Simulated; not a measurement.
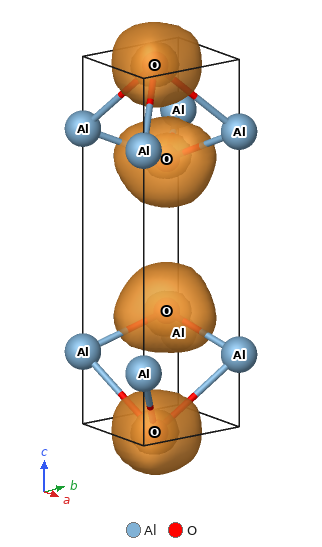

Al2O3. Isosurface of the ELF at 0.75 (orange), seen slightly off an axis. Core shells and regions of very low density are left out. Sticks mark near contacts.

Space group P-6m2; a structure from a database of computed crystals, not necessarily the ambient phase; changed on purpose from its base cell (shift of Al1 along [0 0 1], its symmetry partners moved alike: +0.000 A in the relaxed cell; c/a of the conventional cell at fixed volume 2.3610); not relaxed (largest force 0.6 eV/Å); computed pressure about −3 GPa in this cell.

Computed with an electronic-structure code, DFT LDA+D3(BJ), scalar-relativistic, plane waves, PAW.

> Identify the bonds, lone pairs and shells in this picture.

At this value the surface marks out two regions on O in which the atom's valence shell and bonds are merged and one region wrapped around O (its valence shell), counted in one cell of 5 atoms. Regions shared between cells count once. Along the contacts the grid gives the following. Al–O (1.78 Å): the ELF peaks at about 0.85 in the valence shell of O, 0.7 Å from its nucleus, and is about 0.85 at the midpoint.

The LDA+D3(BJ) single point behind this (5 atoms in its input) took 5.2 s of wall time on one thread of Intel Xeon Platinum 8259CL (Skylake/Cascade Lake), with a peak memory of 0.4 GiB. Command: `dft run input.yaml --threads 1 --pin off --max-ram 2048MiB --backend cpu --events-out ev --progress --plain --runs-dir out`. The host was shared, and the program was a development build.
